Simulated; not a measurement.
## BSiH3SO: single-point calculation

- system: BSiH3SO
- method: RKS r2SCAN-D4/def2-TZVPP

The geometry comes from this level: PBE0-D4/def2-TZVP.

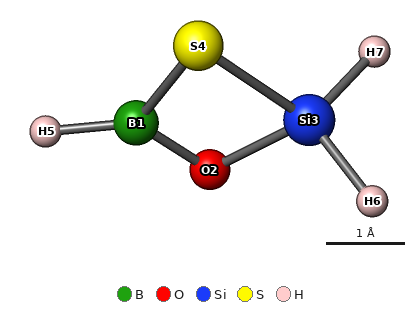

Fig. 1: The structure as given in the input (ball-and-stick view, seen at a tilt; atoms are numbered from 1 in the order of the input).

### Input file
```yaml
crystal:
  periodic: [false, false, false]
  atoms:
    - {symbol: B, position_ang: [-1.135846, 0.061915, -0.597667]}
    - {symbol: O, position_ang: [-0.784537, -0.486275, 0.610550]}
    - {symbol: Si, position_ang: [0.834995, -0.062430, 0.472091]}
    - {symbol: S, position_ang: [0.348260, 0.803903, -1.408459]}
    - {symbol: H, position_ang: [-2.238626, 0.053534, -1.045509]}
    - {symbol: H, position_ang: [1.256635, 0.877838, 1.534129]}
    - {symbol: H, position_ang: [1.719126, -1.248486, 0.434874]}
basis:
  gaussian: {orbitals: def2-TZVPP}
hamiltonian: {xc: r2scan, dispersion: d4}
```

Hardware: 2 threads of Arm Neoverse V1, 23 GiB of memory available, shared host.

Run as:
```bash
dft run in.yaml --threads 2 --pin off --events-out ev --progress --plain --max-ram 4352MiB
```

### What the program printed
```
Functional definition: r2SCAN
  name "r2SCAN"
  cite "Furness, Kaplan, Ning, Perdew & Sun, J. Phys. Chem. Lett. 11, 8208 (2020) doi:10.1021/acs.jpclett.0c02405"
  cite "Furness, Kaplan, Ning, Perdew & Sun, J. Phys. Chem. Lett. 11, 9248 (2020) doi:10.1021/acs.jpclett.0c03077"
  parent r2scan
  parameter k0 = 0.174
  parameter k1 = 0.065
  parameter a1 = 4.9479
  exchange = r2scan_x(k0 = k0, k1 = k1, a1 = a1)
  correlation = r2scan_c
1069 factors; their error is unknown
mean field evaluation 1: about -21481.2764 eV, gradient 5.7e1 eV
mean field evaluation 2: about -21453.0607 eV, gradient 1.3e2 eV
mean field evaluation 4: about -21487.1153 eV, gradient 8.5e0 eV
mean field evaluation 8: about -21487.2832 eV, gradient 1.7e-1 eV
mean field evaluation 16: about -21487.2603 eV, gradient 9.0e-5 eV
mean field -21487.26025293 eV, -789.6422497072 hartree, gradient 2.3e-5 eV, S^2 0.000000; 0 other end points of the search recorded, 0 dependent functions left out
reference -21487.26026492 eV, -789.6422501477 hartree; 23, 23 occupied and 165, 165 virtual orbitals, 1069 factors
Total energy: -21487.29773230 eV, -789.6436270486 hartree
```

### Results in brief

```csv
quantity,value
outcome,converged
total energy,−21487.2977 eV
mean-field energy,−21487.2603 eV
dispersion energy,−0.0375 eV
SCF solution under orbital rotations,stable
wall time,4.8 s (CPU time 9.2 s)
peak memory,0.39 GiB
```
